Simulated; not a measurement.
**Run report: C2H5FN2Si, single-point calculation**

System: C2H5FN2Si.
Method: UKS B2PLYP/def2-SVP.

Some settings of this run were made unusual or wrong on purpose. The geometry comes from this level: PBE0-D4/def2-TZVP.

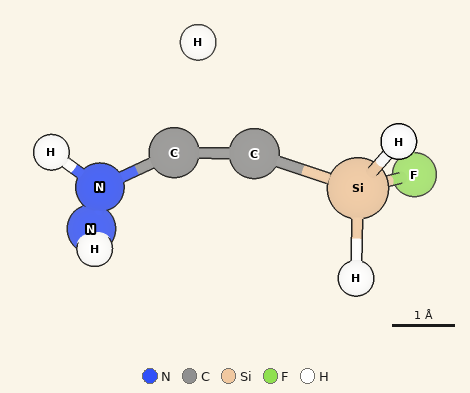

*The structure as given in the input (ball-and-stick view, seen at a tilt). Sticks are drawn by distance; a stretched bond gets none, so the picture shows separate pieces.*

### The input
```yaml
crystal:
  periodic: [false, false, false]
  atoms:
    - {symbol: N, position_ang: [-0.847996, -1.472752, 1.479049]}
    - {symbol: C, position_ang: [-0.178420, -0.492810, 0.886011]}
    - {symbol: C, position_ang: [0.095672, 0.308201, -0.102062]}
    - {symbol: Si, position_ang: [0.350575, 0.852856, -1.790672]}
    - {symbol: F, position_ang: [-0.206281, 2.339181, -2.026344]}
    - {symbol: N, position_ang: [-1.444181, -1.769301, 1.232364]}
    - {symbol: H, position_ang: [-1.444181, -2.069301, 0.932364]}
    - {symbol: H, position_ang: [-0.487838, -1.835258, 2.344903]}
    - {symbol: H, position_ang: [1.791065, 0.908936, -2.132180]}
    - {symbol: H, position_ang: [-0.406393, -0.048116, -2.694207]}
    - {symbol: H, position_ang: [0.513762, 1.112339, 1.841407]}
basis:
  gaussian: {orbitals: def2-SVP}
magnetization: {spin_polarized: true, initial_magnetization: 0}
hamiltonian: {xc: {name: B2PLYP}}
accuracy: high
scf: {lower_state_search: light}
output: {forces: true}
```

Launched with:
```bash
dft run in.yaml --threads 4 --pin off --events-out ev --progress --plain --max-ram 10444MiB
```

### Log
```
Functional definition: B2PLYP
  name "B2PLYP"
  cite "Grimme, J. Chem. Phys. 124, 034108 (2006) doi:10.1063/1.2148954"
  cite "Becke, Phys. Rev. A 38, 3098 (1988) doi:10.1103/PhysRevA.38.3098"
  cite "Lee, Yang & Parr, Phys. Rev. B 37, 785 (1988) doi:10.1103/PhysRevB.37.785"
  parameter a = 0.53
  parameter c = 0.27
  exchange = (1 - a)*b88_x + a*exact_x
  correlation = (1 - c)*lyp_c + c*(mp2_os + mp2_ss)
2557 factors; integrals over basis functions are off by at most 1.8e-8 eV
mean field evaluation 1: about -15582.6866 eV, gradient 7.7e1 eV
mean field evaluation 2: about -15583.0178 eV, gradient 7.6e1 eV
mean field evaluation 4: about -15600.4738 eV, gradient 3.0e1 eV
mean field evaluation 8: about -15607.2542 eV, gradient 6.8e-1 eV
mean field evaluation 16: about -15607.3026 eV, gradient 7.8e-2 eV
mean field evaluation 32: about -15607.3030 eV, gradient 7.0e-6 eV
mean field evaluation 64: about -15608.8090 eV, gradient 4.7e-1 eV
mean field evaluation 96: about -15608.8366 eV, gradient 7.6e-6 eV
mean field evaluation 128: about -15608.8238 eV, gradient 5.0e-1 eV
mean field evaluation 160: about -15598.9104 eV, gradient 6.2e0 eV
mean field -15608.83656577 eV, -573.6141637426 hartree, gradient 2.0e-8 eV, S^2 1.022285; 8 other end points of the search recorded, 0 dependent functions left out
10 core orbitals not correlated: weight in the atoms' cores, before any rotation towards them, 1.000 or more for the frozen orbitals, at most 0.000 for the correlated occupied ones
reference -15608.83659481 eV, -573.6141648099 hartree; 17, 17 occupied and 86, 86 virtual orbitals, 2557 factors
second order -27.41862215 eV of doubles, -0.00000000 eV of singles
the calculation of the forces begins
Total energy: -15616.23962279 eV, -573.8862210703 hartree
Atom 0 at    -0.847996    -1.472752     1.479049 Å, force   241.206051   124.535837   107.205220 eV/Å
Atom 1 at    -0.178420    -0.492810     0.886011 Å, force     6.081800     7.013317    -4.518380 eV/Å
Atom 2 at     0.095672     0.308201    -0.102062 Å, force    -0.980578    -2.159197     1.935969 eV/Å
Atom 3 at     0.350575     0.852856    -1.790672 Å, force     0.652444    -0.555825    -0.069898 eV/Å
Atom 4 at    -0.206281     2.339181    -2.026344 Å, force    -0.422374     0.856392    -0.166670 eV/Å
Atom 5 at    -1.444181    -1.769301     1.232364 Å, force  -241.243639    69.947454    90.600471 eV/Å
Atom 6 at    -1.444181    -2.069301     0.932364 Å, force   -11.018356  -200.323752  -201.638042 eV/Å
Atom 7 at    -0.487838    -1.835258     2.344903 Å, force     5.545172     0.338791     6.110776 eV/Å
Atom 8 at     1.791065     0.908936    -2.132180 Å, force     0.005471    -0.088301    -0.028398 eV/Å
Atom 9 at    -0.406393    -0.048116    -2.694207 Å, force    -0.025901     0.037883    -0.084107 eV/Å
Atom 10 at     0.513762     1.112339     1.841407 Å, force     0.199910     0.397400     0.653060 eV/Å
Dipole moment:    -0.415117    -1.121281     0.280158 e Å
```

### What the run reported

- outcome: converged
- total energy: −15616.2396 eV
- mean-field energy: −15608.8366 eV
- ⟨S²⟩: 1.022
- SCF solution under orbital rotations: stable
- largest force (length of the vector): 291.860 eV/Å
- dipole moment: 5.90 D
- hardware: 4 threads of Arm Neoverse V2, 23 GiB of memory available, shared host
- wall time: 41 s (CPU time 2.6 min)
- peak memory: 0.99 GiB

### Diagnosis

The input was spoiled on purpose: two atoms are placed far too close. The program still converged, but the numbers can't be taken as results for the intended system. ⟨S²⟩ is 1.02 against 0.00 for a pure state: the solution is spin-contaminated.
